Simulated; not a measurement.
# Charge state +1 of Ta_Zr in ZrO2 (P2_1/c), part 2 of 2

One charge state (+1) of a substitutional impurity in ZrO2 (P2_1/c), run in a cell of 96 host atoms with 1 Zr taken out and 1 Ta put in.

Plane-wave PAW DFT, r2SCAN; relaxation and single points of a defect supercell at fixed charge in a uniform background.

So far: Set-up; Relaxation, r2SCAN.

## Step 3: Levels and charges at this geometry

Level of this step: plane-wave PAW DFT, r2SCAN; single point of a charged defect supercell on the structure relaxed with r2SCAN; PAW set soft_1.

The relaxed structure is kept and the sampling changed to a 2×2×2 shifted mesh. This run also reports how far each state near the gap is spread.

The sampling is now a 2×2×2 shifted mesh.

qp1.point/input.yaml

```yaml
crystal:
  checkpoint: "../qp1.relax.run"
  host: checkpoint
total_charge: 1
basis:
  ecutwfc: 500
  xc_grid: 2
hamiltonian:
  xc: r2scan
  pseudopotentials: { kind: paw, paw: { folder: soft_1 } }
kpoints:
  mp_grid: { grid: [2, 2, 2], shift: [0.5, 0.5, 0.5] }
scf:
  occupations: { method: fermi_dirac, width: 0.01 }
  max_iter: 80
output:
  forces: true
  eigenvalues: true
  charged_corrections:
    epsilon: [[5.41, 0.0, 0.17], [0.0, 5.46, 0.0], [0.17, 0.0, 5.06]]
    static_epsilon: [[24.57, 0.0, 1.56], [0.0, 22.75, 0.0], [1.56, 0.0, 17.9]]
    defect_position: [0.638072, 0.521056, 0.60488]
  eigenstates: { localisation: true }
  populations: true
  band_densities: [{ bands: [v1, v1] }, { bands: [c1, c1] }]
  write_density: true
  write_potential: true
  volumetric_format: npy
  elf: true
checkpoint:
  read: "../qp1.relax.run"
  write: "../qp1.point.run"
  compress: false
  write_wavefunctions: false
  write_every: 100000
```

Launch:

```console
> dft run input.yaml --threads 4 --pin off --max-ram 15073MiB --backend cpu --events-out ev --progress --plain --runs-dir out
```

Numbers of over 12 decimals in the logs are rounded to 6 here.

Output:

```text
[...]
crystal.checkpoint: the structure is that of <dir>, a `relax` run, at its step 7: its result, under r2scan at a charge of 1 e; 96 atoms read, 0 with a starting moment; crystal.structure_sha256 for this input is
[...]
Crystal: 96 atoms, lattice volume = 1132.759 Å³
Basis set: ecut = 500 eV, 28759 PW (Γ), exchange–correlation on 160×160×160 points (8 copies of the dense FFT grid, shifted against one another)
Bands: 480, of which v1, the nominal top of the filled ones, is band 384 counted from 1 (383 counted from 0)
Symmetry: 1 space group operations
[...]
k-points: 4 of 8 (time reversal used)
[...]
Stability of the state it starts from, as read at its close in the unpolarized treatment: not read negative (Ritz values of 1 − χ₀K, real part plus size of imaginary part, from 0.92 to 1.4, by its mixing steps under no symmetry)
[...]
SCF iter   4: F=-176585.194498 eV  HF=-176585.194498 eV  |F-HF|=9.95e-9  |Δ(HF+E_count)|=   1.34e-9  Δρ=1.81e-6  dr2=2.12e-8  dr2_τ=2.48e-9  ethr=1.30e-11  ⟨swp⟩=10.8  Hψ=12824  notcnv=0
SCF 1 converged in 4 iterations: F = -176585.194498 eV  dr2 = 2.12e-8
[...]
SCF converged after 4 iterations
Free energy (F): -176585.194498 eV
[...]
Internal energy: -176585.194498 eV  (E = F + TS)
E sigma→0 (E₀):  -176585.194498 eV
Fermi energy:    12.048191 eV
[...]
--- Forces (eV/Å), atoms counted from 1 ---
  atom   1  Zr     0.00244482     0.00192245    -0.00169436
  atom   2  Zr    -0.00279127     0.00111838     0.00569309
  [... 21 atoms left out ...]
  atom  24  O      0.00002004    -0.00698934    -0.00244440
  [... 33 atoms left out ...]
  atom  58  O     -0.00055559     0.00291019    -0.00286820
  [... 9 atoms left out ...]
  atom  68  O      0.00154812    -0.00291599     0.00299474
  [... 6 atoms left out ...]
  atom  75  Zr     0.00473752    -0.00320041    -0.00658898
  [... 1 atom left out ...]
  atom  77  O     -0.00224968     0.00194843     0.00374554
  [... 10 atoms left out ...]
  atom  88  Ta     0.00324947    -0.00064007    -0.00275467
  [... 1 atom left out ...]
  atom  90  O      0.00470196     0.00424040    -0.00049907
  atom  91  O      0.00326969    -0.00042131     0.00715702
  [... 1 atom left out ...]
  atom  93  O      0.00170309     0.00072765    -0.00539145
  [... 3 atoms left out ...]
  max |Σ_I F_I| component: 1.32e-3 eV/Å
[...]
F Makov-Payne    = n/a  (the rows are of the electrons' constant alone; dft place-levels tells what screens the charge)
[...]
--- Band table (eV) ---
[...]
[... further k-points left out ...]
--- Löwdin populations: 96 sites ---
  site symbol       q [e]
     0     Zr     10.4312
     1     Zr     10.4334
  [... 21 atoms left out ...]
    23      O      6.6901
  [... 33 atoms left out ...]
    57      O      6.7562
  [... 9 atoms left out ...]
    67      O      6.7423
  [... 6 atoms left out ...]
    74     Zr     10.4279
  [... 1 atom left out ...]
    76      O      6.6967
  [... 10 atoms left out ...]
    87     Ta     11.1939
  [... 1 atom left out ...]
    89      O      6.6803
    90      O      6.7413
  [... 1 atom left out ...]
    92      O      6.7468
  [... 3 atoms left out ...]
  spilling = 0.004152 (of n_electrons = 768.000000)
--- Band densities, each state counted as filled ---
  window                                       electrons  max residual (eV)  cut levels
  bands: [v1, v1]                               2.000000             3.5e-9           0
  bands: [c1, c1]                               2.000000             9.1e-5           0
```

Elapsed: 4.2 min, on 4 threads of Arm Neoverse V2, shared host; peak memory 11 GiB.

Reading the cycles: dr2 is the Hartree energy of the density residual (eV), the measure of convergence; HF is the Harris–Foulkes estimate of the energy, which meets the free energy F at convergence.

Under r2SCAN at a 2×2×2 shifted mesh the largest force component on this structure is 0.01 eV/Å.

States next to the filling edge at the first k-point, on the run's own zero (eigenstates.tsv). The participation number counts the atoms that a state is spread over, of 96; bands count from 0.

```tsv
spin	band	energy (eV)	occupation	participation	largest share on	share
both	378	9.582	2.00	47.2	O12	0.05
both	379	9.619	2.00	47.5	O59	0.04
both	380	9.694	2.00	64.3	O66	0.03
both	381	9.730	2.00	42.3	O6	0.04
both	382	9.898	2.00	22.9	O12	0.07
both	383	9.943	2.00	23.2	O5	0.06
both	384	14.163	0.00	7.8	Ta88	0.34
both	385	14.247	0.00	15.6	Ta88	0.23
both	386	14.418	0.00	44.7	Ta88	0.09
both	387	14.489	0.00	45.9	Ta88	0.08
both	388	14.585	0.00	45.6	Ta88	0.07
```

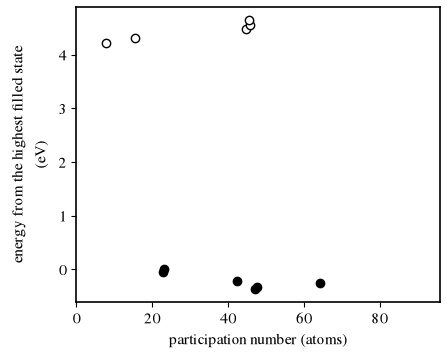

States next to the filling edge at the first k-point: energy against spread. Filled marks are occupied, open marks empty.

Under r2SCAN at the first k-point of a 2×2×2 shifted mesh, the highest filled state is spread over 23 of 96 atoms, and the lowest empty one, 4.22 eV above it, is spread over 8 of 96 atoms.

Löwdin populations of the atoms near the centre, and their excess over far atoms of the same element, which can also hold differences between inequivalent host sites (the log counts sites from 0):

```tsv
atom	distance from the centre (Å)	electrons	excess
Ta88	0.03	11.194	-
O24	1.96	6.690	-0.032
O90	1.96	6.680	-0.042
O68	2.04	6.742	0.020
O77	2.07	6.697	-0.025
O91	2.08	6.741	0.019
O58	2.20	6.756	0.034
O93	2.21	6.747	0.025
```

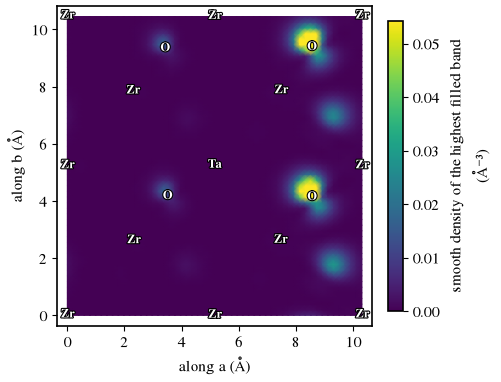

Smooth density of the highest filled band in the ab plane at fractional z = 0.605, through the centre, with atoms of Zr and O and Ta within 0.45 Å of it.

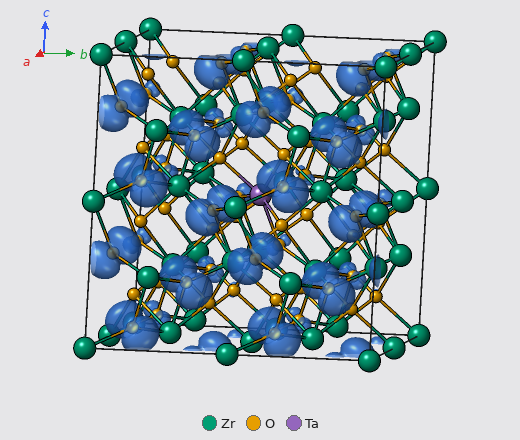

Surface of smooth density of the highest filled band = 0.0076 Å⁻³, which holds about 70 % of the integral of its size. Bonds to atoms that aren't drawn are left out.

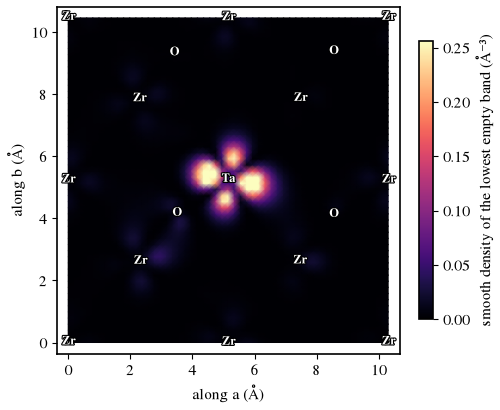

Smooth density of the lowest empty band in the ab plane at fractional z = 0.605, through the centre, with atoms of Zr and O and Ta within 0.45 Å of it.

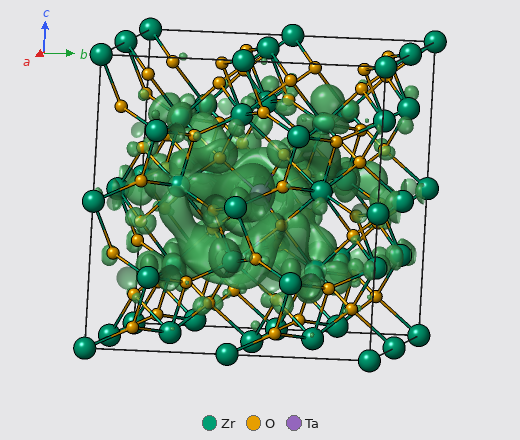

Surface of smooth density of the lowest empty band = 0.0038 Å⁻³, which holds about 70 % of the integral of its size. Bonds to atoms that aren't drawn are left out.

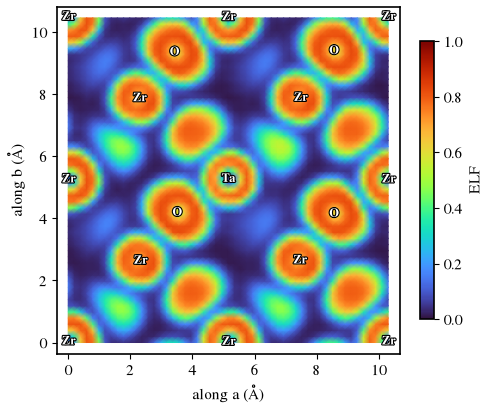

ELF in the ab plane at fractional z = 0.605, through the centre, with atoms of Zr and O and Ta within 0.45 Å of it. It is the smooth field of the valence electrons, not physical close to the nuclei.

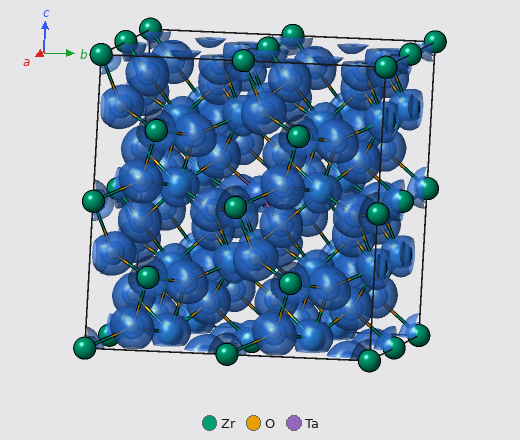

Surface of ELF = 0.76. Bonds to atoms that aren't drawn are left out.

From the caveats of place-levels on the r2SCAN run of this state at a 2×2×2 shifted mesh, each cut to its opening words:

- charge +1: it parts from the run at its places by a charge that spreads by about 2.7 Å along one vector (1.8 Å or more is wide), by its potential at epsilon [[5.41, 0, [...]
- charge +1: its displacements don't fall off away from the defect: farther atoms stand 0.011 Å off the host's places

## Step 4: Summary of results

| Item | Value |
| --- | --- |
| charge | +1 |
| total moment | none, the run has no spin polarisation |
| energy gained in the first finished relaxation of this state as set up | 2.67 eV, from the randomly displaced start |
| largest displacement from the ideal sites | 0.12 Å |
| neighbours of Ta88 | O 1.94, O 1.97, O 2.05, O 2.07, O 2.07, O 2.19, O 2.22 Å |
| move of Ta88 off its site | 0.02 Å |
| highest filled state at the first k-point | spread over 23 of 96 atoms |
| lowest empty state at the first k-point | 4.22 eV above it, spread over 8 of 96 atoms |

What this shows: At charge +1 the cell relaxes by 2.67 eV from its start (a figure that depends in part on that start) in its first finished relaxation; after the last one (r2SCAN) atoms stand up to 0.12 Å from the ideal sites; at the first k-point the highest filled state is spread over 23 of 96 atoms and the lowest empty one lies 4.22 eV above it. place-levels (r2SCAN) holds charge +1 at 0 μB, and puts (+1/0) at 3.90 eV above the valence top, with a gap of 4.16 eV. The energy fell by 2.666 eV from the randomly displaced start; against the sites as typed, O68 ends farthest off, by 0.12 Å, once the mean shift is taken out. Against a neutral run at the same places, place-levels reads the difference in charge as wide (2.70 Å where it is widest against the cell, wide from 1.76 Å); the carrier so read can be that of either run. Limits: r2SCAN makes the gap too small and tends to spread out bound carriers; spin–orbit coupling, which can matter with heavy atoms, is left out.

[Logs are printed without paths, hosts, clocks, repeated set-up lines and the standing remarks that a program may print on its own settings, such as how far it seeks lower states.]

[Hosts, paths, dates, database ids (printed as entryN), source tags and the programs' standing remarks are cut or masked in the printed files.]

[A defect's name tells the site on which it was built; relaxed atoms can leave that site.]

[For some hosts the program warned that the k-mesh of the response run may be too coarse for force constants and the static dielectric constant; such warnings are not shown here.]
